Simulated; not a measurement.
# Single-point calculation, with input and output: GaAs

GaAs (2 atoms in the cell), computed with DFT PBEsol, scalar-relativistic, plane waves, PAW, PAW set soft_1, no spin polarisation.

The structure derives from an entry of the Crystallography Open Database. Figures and captions count atoms from 1; the log counts them from 0 in places.

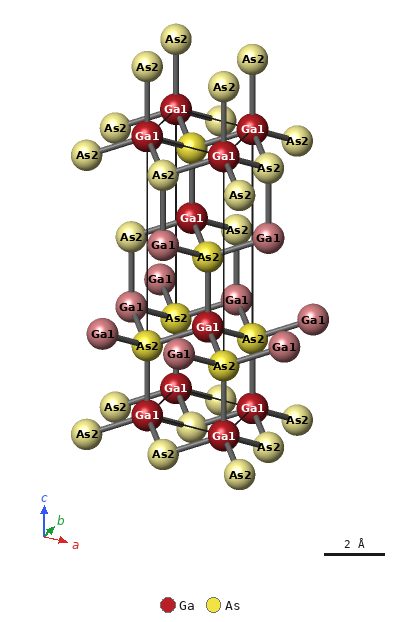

Fig. 1: The input geometry (ball-and-stick view of the cell 3 times as large as that of the calculation, set on its symmetry axes, seen slightly off an axis; neighbours outside the cell are drawn fainter; atoms are numbered from 1 in the order of the input). Near neighbours in the crystal (not all of them lie inside the picture): Ga has 4 As at 2.27 to 2.44 Å; As has 4 Ga at 2.27 to 2.44 Å.

## Input
```yaml
crystal:
  lattice:
    - [0.0, 2.598993524, 2.598993524]
    - [2.598993524, 0.0, 2.598993524]
    - [2.7440173627, 2.7440173627, -0.1450238386]
  atoms:
    - { symbol: Ga, position: [0.0, 0.0, 0.0] }
    - { symbol: As, position: [0.75, 0.75, 0.75] }
basis:
  ecutwfc: 420
kpoints:
  mp_grid: { grid: [12, 12, 12] }
hamiltonian:
  xc: pbesol
  pseudopotentials: { kind: paw, paw: { folder: soft_1 } }
scf:
  occupations: { method: gaussian, width: 0.05 }
output:
  forces: true
  stress: true
  eigenvalues: true
  write_density: true
  write_potential: true
  elf: true
  volumetric_format: npy
```

Run as:
```bash
dft run input.yaml --threads 1 --pin off --max-ram 2048MiB --backend cpu --events-out ev --progress --plain --runs-dir out
```

## Output
```
Warning: [file] the record states the generating functional pbe (its physics header spells it `PBE`), which answers neither for hamiltonian.xc's functional nor for the pbesol family's — results may be inconsistent (PPs are generated against a specific XC)
Warning: [file] the record states the generating functional pbe (its physics header spells it `PBE`), which answers neither for hamiltonian.xc's functional nor for the pbesol family's — results may be inconsistent (PPs are generated against a specific XC)
Engine: dft, x86_64-unknown-linux-gnu
Pseudopotentials: kind: paw
Pseudopotential: Ga, paw, valence charge 13, recommended cutoff 420 eV (normal), [file]
Pseudopotential: As, paw, valence charge 15, recommended cutoff 420 eV (normal), [file]
Functional definition: PBEsol
  exchange = pbesol_x
  correlation = pbesol_c
Crystal: 2 atoms, lattice volume = 38.050 Å³
Basis set: ecut = 420 eV, 755 PW (Γ), exchange–correlation on 50×50×54 points (8 copies of the dense FFT grid, shifted against one another)
Bands: 18, of which v1, the nominal top of the filled ones, is band 14 counted from 1 (13 counted from 0)
Symmetry: 6 space group operations
Space group: R3m (ITA 160), of the structure as read, at distance tolerance 3.4e-5 Å
k-points: 189 of 1728 (time reversal used)
Non-local potential: Ga, projectors of the file, l = 0: 2, l = 1: 2, l = 2: 3, l = 3: 1
Non-local potential: As, projectors of the file, l = 0: 2, l = 1: 2, l = 2: 3, l = 3: 1
PAW form: soft (Blöchl's): semilocal exchange-correlation on the pseudo side does not see the compensation charge
PAW frozen core: Ga, regenerated for the run's functional, and the local potential with it (the file was generated under x = pbe(κ = 0.804, μ = 0.2195149727645171), c = pbe(β = 0.06672455060314922))
PAW frozen core: As, regenerated for the run's functional, and the local potential with it (the file was generated under x = pbe(κ = 0.804, μ = 0.2195149727645171), c = pbe(β = 0.06672455060314922))
PAW one-centre angular grid: Ga, 590 points (default); XC on 64 Gauss nodes
PAW one-centre angular grid: As, 590 points (default); XC on 64 Gauss nodes
Initial density: superposition of atomic densities (chi_scale 0.1, normalization cell, long waves kept (reshape's long-wave potential 0.00 eV rms))
Initial wavefunctions: pseudopotential atomic-orbital guess
Functional: x = pbesol(κ = 0.804, μ = 0.12345679012345678), c = pbesol(β = 0.046)
SCF iter   1: F=—  HF=-8556.523163 eV  |F-HF|=—  |Δ(HF+E_count)|=         —  Δρ=4.83e-2  dr2=5.56e-1  ethr=3.10e-3  ⟨swp⟩=5.7  Hψ=16772  notcnv=0
preconditioner: auto → none  [insulator: Δε(μ)=0.961 eV  Ē_g=16.539 eV  σ=0.050 eV  W_gap=1.00  n_scr=14 (ndim 8)  ℏωp=25.5 eV  f_vac=0.000  D(μ)=0.00/eV (n_scr^D=0)  ε∞_Penn≈3.4]
SCF iter   2: F=—  HF=-8556.410113 eV  |F-HF|=—  |Δ(HF+E_count)|=   1.13e-1  Δρ=2.12e-2  dr2=9.27e-2  ethr=1.99e-3  ⟨swp⟩=2.0  Hψ=5670  notcnv=0
SCF iter   3: F=—  HF=-8556.396713 eV  |F-HF|=—  |Δ(HF+E_count)|=   1.34e-2  Δρ=3.71e-3  dr2=2.12e-3  ethr=3.31e-4  ⟨swp⟩=3.1  Hψ=6816  notcnv=0
SCF iter   4: F=—  HF=-8556.395458 eV  |F-HF|=—  |Δ(HF+E_count)|=   1.26e-3  Δρ=6.90e-4  dr2=1.23e-4  ethr=7.58e-6  ⟨swp⟩=2.0  Hψ=6723  notcnv=0
SCF iter   5: F=—  HF=-8556.395432 eV  |F-HF|=—  |Δ(HF+E_count)|=   2.61e-5  Δρ=3.22e-4  dr2=1.61e-5  ethr=4.40e-7  ⟨swp⟩=2.0  Hψ=5103  notcnv=0
SCF iter   6: F=—  HF=-8556.395435 eV  |F-HF|=—  |Δ(HF+E_count)|=   3.41e-6  Δρ=7.85e-5  dr2=1.56e-6  ethr=5.73e-8  ⟨swp⟩=2.0  Hψ=6048  notcnv=0
SCF iter   7: F=-8556.395435 eV  HF=-8556.395435 eV  |F-HF|=1.74e-9  |Δ(HF+E_count)|=   3.14e-8  Δρ=1.73e-5  dr2=5.14e-8  ethr=3.57e-10  ⟨swp⟩=6.3  Hψ=23816  notcnv=0
SCF 1 converged in 7 iterations: F = -8556.395435 eV  dr2 = 5.14e-8
  greatest PAW one-centre occupation: 0.999 electrons in one spin orbital (limit 2), on the As atom at site 1 (counted from 0), in its partial waves of l = 2
SCF converged after 7 iterations
Free energy (F): -8556.395435 eV
Harris-Foulkes:  -8556.395435 eV  (|F-HF|=1.74e-9)
Internal energy: -8556.395435 eV  (E = F + TS)
E sigma→0 (E₀):  -8556.395435 eV
Fermi energy:    10.772816 eV
--- Per-component energies (eV) ---
  E_band       = -265.332081
  E_kinetic    = 215.600228
  E_local      = -3412.898197  (includes V_loc(G=0)·N_el)
  E_nonlocal   = -483.650022
  E_hartree    = 2034.628582
  E_xc         = -135.911643
  E_vxc        = -133.802815  (∫ρ·V_xc dr)
  E_paw        = -3922.924270  (= ΣΔE_a)
  E_vpaw       = -519.831907  (= ΣTr[D̂ρ^β])
  E_aug_tail   = -0.000209  (compensation charges beyond the density's cutoff)
  E_ewald      = -2853.069314
  E_core_change = 1.829409  (= ΣΔE_core)
  E_smearing   = -0.000000  (= −TS)
  E_closure    = 0.000000  (closes the sum)
  Σ components = -8556.395435   (vs F -8556.395435, Δ=0.00e0)
--- Forces (eV/Å), atoms counted from 1 ---
  atom   1  Ga     0.66531811     0.66531811    -0.66531811
  atom   2  As    -0.66533859    -0.66533859     0.66533859
  max |Σ_I F_I| component: 2.05e-5 eV/Å
--- Stress (GPa, compression-positive) ---
       19.181414      -6.385216       6.385216
       -6.385216      19.181414       6.385216
        6.385216       6.385216      19.181414
  P = ⅓ Tr σ = 19.1814 GPa (191.814 kbar)
--- Band table (eV; the first three rows and the last of 189) ---
  k-point 0: bands = ["-25.1509", "-25.1509", "-25.1500", "-25.1313", "-25.1313", "-4.9242", "-4.9242", "-4.9154", "-4.7823", "-4.7823", "-3.8440", "9.9313", "10.4618", "10.4618", "11.5963", "13.7565", "14.4741", "14.4741"]
  k-point 1: bands = ["-25.1508", "-25.1508", "-25.1500", "-25.1313", "-25.1313", "-4.9297", "-4.9223", "-4.9223", "-4.7823", "-4.7823", "-3.7508", "8.6806", "10.3540", "10.3540", "12.7852", "13.7541", "14.6274", "14.6274"]
  k-point 2: bands = ["-25.1506", "-25.1506", "-25.1499", "-25.1313", "-25.1313", "-4.9623", "-4.9172", "-4.9172", "-4.7821", "-4.7821", "-3.4864", "6.9605", "10.0962", "10.0962", "13.1885", "14.9458", "14.9692", "14.9692"]
  k-point 188: bands = ["-25.1506", "-25.1496", "-25.1469", "-25.1305", "-25.1299", "-5.1098", "-4.8723", "-4.8320", "-4.7974", "-4.7817", "-0.5672", "2.9224", "5.5615", "7.1996", "13.5972", "14.1360", "17.8917", "18.8734"]
```

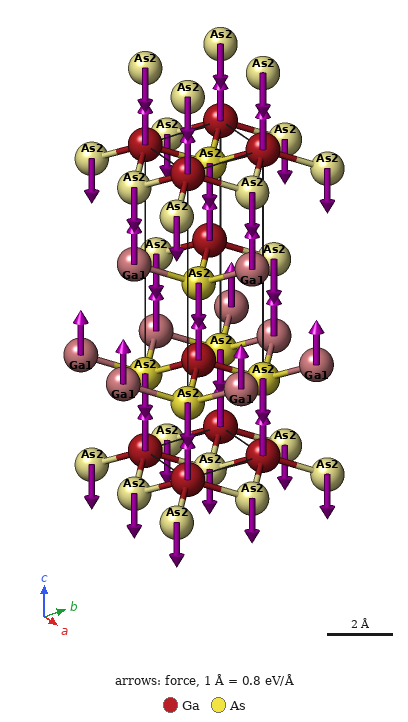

Fig. 2: Forces on the atoms as pink arrows (ball-and-stick view of the cell 3 times as large as that of the calculation, set on its symmetry axes, seen slightly off an axis; neighbours outside the cell are drawn fainter; atoms are numbered from 1 in the order of the input). The largest act on As2 (1.15 eV/Å); Ga1 (1.15 eV/Å). The geometry is not a stationary point of this energy.

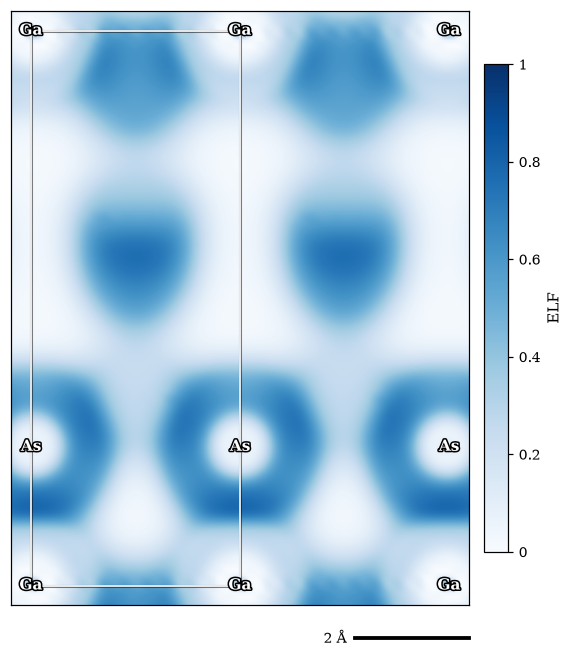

Fig. 3: ELF on the (100) plane of the conventional cell. Ga–As (2.44 Å): the ELF peaks at about 0.80 between the atoms, which marks localised, shared-pair bonding. The strong features right at Ga lie inside the PAW spheres (semicore, d or f shells) and say nothing about bonding. Core electrons are frozen (PAW), so the fields are smoothed inside the atomic spheres.

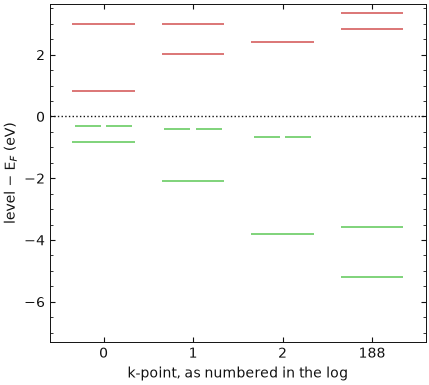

Fig. 4: Kohn–Sham levels near the Fermi level (dotted) at the few k-points that the log prints; levels within 0.02 eV of each other stand side by side. Among these points the highest filled and lowest empty levels are 1.13 eV apart; the gap on the full mesh, 0.62 eV, has an edge at a point that isn't printed.

## Results in brief

```tsv
quantity	value
outcome	converged
space group (tolerance 0.01 Å)	R3m (160)
electrons treated	28
free energy	−8556.3954 eV
Fermi energy	10.773 eV
gap on the k-point mesh	0.62 eV
pressure	19.18 GPa
largest force (length of the vector)	1.152 eV/Å
hardware	1 thread of AMD EPYC (Zen 3), 32 GiB of memory available, shared host
wall time	11 s
peak memory	0.46 GiB
```

The program warns: the PAW datasets were made with another functional. The cell is under a pressure of 19.2 GPa at this level, so it is not at its equilibrium volume.
